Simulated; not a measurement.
**What a change does: single-point calculation on SiO2**

System: SiO2 (I-42d, 6 atoms in the cell).
Method of run A: DFT LDA, scalar-relativistic, plane waves, PAW, no spin polarisation.

The structure derives from an entry of the Crystallography Open Database. Text and figures count atoms from 1; the logs count them from 0 in places.

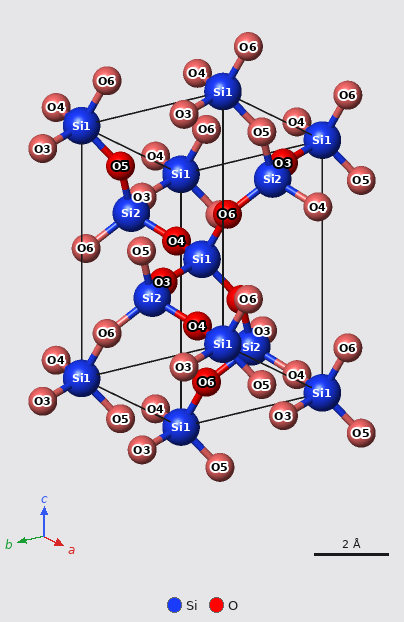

The structure as given in the input (ball-and-stick view of the cell 2 times as large as that of the calculation, set on its symmetry axes, seen at an oblique angle; neighbours outside the cell are drawn fainter; atoms are numbered from 1 in the order of the input). An atom can appear more than once, as a periodic image. Near neighbours in the periodic cell (some may lie outside the picture): Si has 4 O at 1.55 Å; O has 2 Si at 1.55 Å.

### The input, run A
```yaml
crystal:
  lattice:
    - [-2.339374589, 2.339374589, 3.6436692979]
    - [2.339374589, -2.339374589, 3.6436692979]
    - [2.339374589, 2.339374589, -3.6436692979]
  atoms:
    - { symbol: Si, position: [0.0, 0.0, 0.0] }
    - { symbol: Si, position: [0.75, 0.25, 0.5] }
    - { symbol: O, position: [0.9742769794, 0.625, 0.8492769794] }
    - { symbol: O, position: [0.375, 0.2242769794, 0.3492769794] }
    - { symbol: O, position: [0.7757230206, 0.125, 0.1507230206] }
    - { symbol: O, position: [0.875, 0.0257230206, 0.6507230206] }
basis:
  ecutwfc: 420
kpoints:
  mp_grid: { grid: [8, 8, 8] }
hamiltonian:
  xc: lda
scf:
  occupations: { method: gaussian, width: 0.05 }
output:
  forces: true
  stress: true
  eigenvalues: true
```

Launched with:
```bash
dft run input.yaml --threads 2 --pin off --max-ram 5120MiB --backend cpu --events-out ev --progress --plain --runs-dir out
```

Hardware: 2 threads of Intel Xeon (Granite Rapids), 32 GiB of memory available, shared host.

### Output, shortened to warnings, some set-up lines, iterations and results (run A)
```
Basis set: ecut = 420 eV, 1533 PW (Γ)
Symmetry: 8 space group operations
k-points: 59 of 512 (time reversal used)
Initial density: superposition of atomic densities (neutral atoms: chi_scale 0, normalization atom), corrected by the library's trained network
[...]
SCF iter   1: F=—  HF=-3444.862052 eV  |F-HF|=—  |Δ(HF+E_count)|=         —  Δρ=1.20e-2  dr2=9.76e-2  ethr=1.77e-3  ⟨swp⟩=6.9  Hψ=7922  notcnv=0  defer=6
SCF iter   2: F=—  HF=-3444.836946 eV  |F-HF|=—  |Δ(HF+E_count)|=   2.51e-2  Δρ=5.30e-3  dr2=9.32e-3  ethr=3.05e-4  ⟨swp⟩=2.0  Hψ=2703  notcnv=0  defer=103
SCF iter   3: F=—  HF=-3444.833666 eV  |F-HF|=—  |Δ(HF+E_count)|=   3.28e-3  Δρ=1.50e-3  dr2=5.92e-4  ethr=2.91e-5  ⟨swp⟩=2.0  Hψ=2126  notcnv=0  defer=44
SCF iter   4: F=—  HF=-3444.833475 eV  |F-HF|=—  |Δ(HF+E_count)|=   1.91e-4  Δρ=9.95e-5  dr2=5.78e-6  ethr=1.85e-6  ⟨swp⟩=2.1  Hψ=2139  notcnv=0  defer=44
SCF iter   5: F=—  HF=-3444.833475 eV  |F-HF|=—  |Δ(HF+E_count)|=   9.58e-8  Δρ=1.50e-5  dr2=6.93e-8  ethr=1.81e-8  ⟨swp⟩=2.6  Hψ=2219  notcnv=0  defer=44
SCF iter   6: F=-3444.833475 eV  HF=-3444.833475 eV  |F-HF|=1.28e-9  |Δ(HF+E_count)|=   1.55e-8  Δρ=2.44e-6  dr2=2.44e-9  ethr=2.17e-10  ⟨swp⟩=6.3  Hψ=5253  notcnv=0
SCF 1 converged in 6 iterations: F = -3444.833475 eV  dr2 = 2.44e-9
SCF converged after 6 iterations
Free energy (F): -3444.833475 eV
Harris-Foulkes:  -3444.833475 eV  (|F-HF|=1.28e-9)
Internal energy: -3444.833475 eV  (E = F + TS)
E sigma→0 (E₀):  -3444.833475 eV
Fermi energy:    4.500866 eV
--- Per-component energies (eV) ---
  E_band       = -175.228605
  E_kinetic    = 815.666103
  E_local      = -2286.311924  (includes V_loc(G=0)·N_el)
  E_nonlocal   = 256.399351
  E_hartree    = 837.868859
  E_xc         = -405.399216
  E_vxc        = -474.634474  (∫ρ·V_xc dr)
  E_paw        = -1569.004508  (= ΣΔE_a)
  E_vpaw       = -162.097585  (= ΣTr[D̂ρ^β])
  E_aug_tail   = 0.010685  (compensation charges beyond the density's cutoff)
  E_ewald      = -1094.619173
  E_core_change = 0.556347  (= ΣΔE_core)
  E_smearing   = -0.000000  (= −TS)
  E_closure    = 0.000000  (closes the sum)
  Σ components = -3444.833475   (vs F -3444.833475, Δ=0.00e0)
--- Forces (eV/Å), atoms counted from 1 ---
  atom   1  Si     0.00000000    -0.00000000     0.00000000
  atom   2  Si     0.00000000     0.00000000     0.00000000
  atom   3  O     -0.00000000     1.40442235    -0.00000000
  atom   4  O      1.40442235    -0.00000000     0.00000000
  atom   5  O     -0.00000000    -1.40442235     0.00000000
  atom   6  O     -1.40442235     0.00000000     0.00000000
  max |Σ_I F_I| component: 6.94e-18 eV/Å
--- Stress (GPa, compression-positive) ---
       21.595418       0.000000       0.000000
        0.000000      21.595418       0.000000
        0.000000       0.000000      19.610644
  P = ⅓ Tr σ = 20.9338 GPa (209.338 kbar)
```

The input of run B differs as follows (lines with − go, lines with + come):
```diff
-    - [-2.339374589, 2.339374589, 3.6436692979]
-    - [2.339374589, -2.339374589, 3.6436692979]
-    - [2.339374589, 2.339374589, -3.6436692979]
+    - [-2.5856245458, 2.5856245458, 3.461485833]
+    - [2.5856245458, -2.5856245458, 3.461485833]
+    - [2.5856245458, 2.5856245458, -3.461485833]
```

Predict how the results change.

With the same functional and potentials, run B lies 55.6 meV per atom lower. The gap on the mesh goes from 6.14 to 5.47 eV. The pressure goes from 20.93 to −7.88 GPa. The largest force goes from 1.404 to 0.617 eV/Å. The volume per atom goes from 13.29 to 15.43 Å³. The number of SCF iterations is the same. The plane waves at Γ go from 1533 to 1827.

### Output, shortened to warnings, some set-up lines, iterations and results (run B)
```
Basis set: ecut = 420 eV, 1827 PW (Γ)
Symmetry: 8 space group operations
k-points: 59 of 512 (time reversal used)
Initial density: superposition of atomic densities (neutral atoms: chi_scale 0, normalization atom), corrected by the library's trained network
[...]
SCF iter   1: F=—  HF=-3445.197836 eV  |F-HF|=—  |Δ(HF+E_count)|=         —  Δρ=1.14e-2  dr2=1.09e-1  ethr=1.77e-3  ⟨swp⟩=6.7  Hψ=7608  notcnv=0
SCF iter   2: F=—  HF=-3445.172270 eV  |F-HF|=—  |Δ(HF+E_count)|=   2.56e-2  Δρ=5.77e-3  dr2=1.52e-2  ethr=3.41e-4  ⟨swp⟩=2.1  Hψ=2736  notcnv=0  defer=90
SCF iter   3: F=—  HF=-3445.167127 eV  |F-HF|=—  |Δ(HF+E_count)|=   5.14e-3  Δρ=1.33e-3  dr2=6.20e-4  ethr=4.75e-5  ⟨swp⟩=2.0  Hψ=2176  notcnv=0  defer=31
SCF iter   4: F=—  HF=-3445.166880 eV  |F-HF|=—  |Δ(HF+E_count)|=   2.48e-4  Δρ=9.38e-5  dr2=5.64e-6  ethr=1.94e-6  ⟨swp⟩=2.0  Hψ=2150  notcnv=0  defer=31
SCF iter   5: F=—  HF=-3445.166880 eV  |F-HF|=—  |Δ(HF+E_count)|=   2.88e-8  Δρ=3.15e-5  dr2=3.33e-7  ethr=1.76e-8  ⟨swp⟩=2.4  Hψ=2057  notcnv=0  defer=31
SCF iter   6: F=-3445.166880 eV  HF=-3445.166880 eV  |F-HF|=1.44e-9  |Δ(HF+E_count)|=   2.85e-8  Δρ=2.51e-6  dr2=2.75e-9  ethr=3.13e-10  ⟨swp⟩=7.8  Hψ=5671  notcnv=0
SCF 1 converged in 6 iterations: F = -3445.166880 eV  dr2 = 2.75e-9
SCF converged after 6 iterations
Free energy (F): -3445.166880 eV
Harris-Foulkes:  -3445.166880 eV  (|F-HF|=1.44e-9)
Internal energy: -3445.166880 eV  (E = F + TS)
E sigma→0 (E₀):  -3445.166880 eV
Fermi energy:    2.932857 eV
--- Per-component energies (eV) ---
  E_band       = -201.373171
  E_kinetic    = 794.623637
  E_local      = -2341.026754  (includes V_loc(G=0)·N_el)
  E_nonlocal   = 249.076872
  E_hartree    = 860.600810
  E_xc         = -399.685334
  E_vxc        = -467.590998  (∫ρ·V_xc dr)
  E_paw        = -1564.833642  (= ΣΔE_a)
  E_vpaw       = -157.668693  (= ΣTr[D̂ρ^β])
  E_aug_tail   = 0.010476  (compensation charges beyond the density's cutoff)
  E_ewald      = -1044.489291
  E_core_change = 0.556347  (= ΣΔE_core)
  E_smearing   = -0.000000  (= −TS)
  E_closure    = -0.000000  (closes the sum)
  Σ components = -3445.166880   (vs F -3445.166880, Δ=0.00e0)
--- Forces (eV/Å), atoms counted from 1 ---
  atom   1  Si     0.00000000    -0.00000000     0.00000000
  atom   2  Si     0.00000000     0.00000000     0.00000000
  atom   3  O     -0.00000000    -0.61730280    -0.00000000
  atom   4  O     -0.61730280    -0.00000000     0.00000000
  atom   5  O     -0.00000000     0.61730280    -0.00000000
  atom   6  O      0.61730280    -0.00000000     0.00000000
  max |Σ_I F_I| component: 1.14e-16 eV/Å
--- Stress (GPa, compression-positive) ---
       -9.721374       0.000000       0.000000
        0.000000      -9.721374       0.000000
        0.000000       0.000000      -4.191094
  P = ⅓ Tr σ = -7.8779 GPa (-78.779 kbar)
```

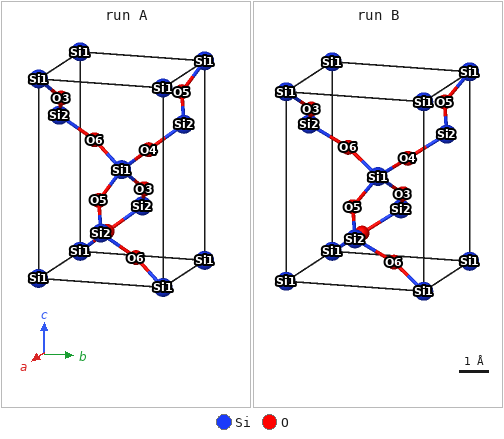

The two input geometries at one scale (ball-and-stick view of the cell 2 times as large as that of the calculation, set on its symmetry axes, seen slightly off an axis). No atom moves by more than 0.005 Å relative to the cell. Cell: a = b 4.679 → 5.171 Å (+10.5 %), c 7.287 → 6.923 Å (−5.0 %). Volume +16.1 %. Among the contacts that change: Si1–O3 1.554 → 1.638 Å.

### The two runs side by side

```csv
quantity,run A,run B
outcome,converged,converged
free energy per atom (eV),−574.1389,−574.1945
gap on the mesh (eV),6.14,5.47
pressure (GPa),20.93,−7.88
volume per atom (Å³),13.29,15.43
largest force (eV/Å),1.404,0.617
SCF iterations,6,6
irreducible k-points,59,59
plane waves at Γ,1533,1827
wall time (shared host),2.3 s,2.4 s
```

For run A: The cell is under a pressure of 21 GPa at this level, so it is not at its equilibrium volume.
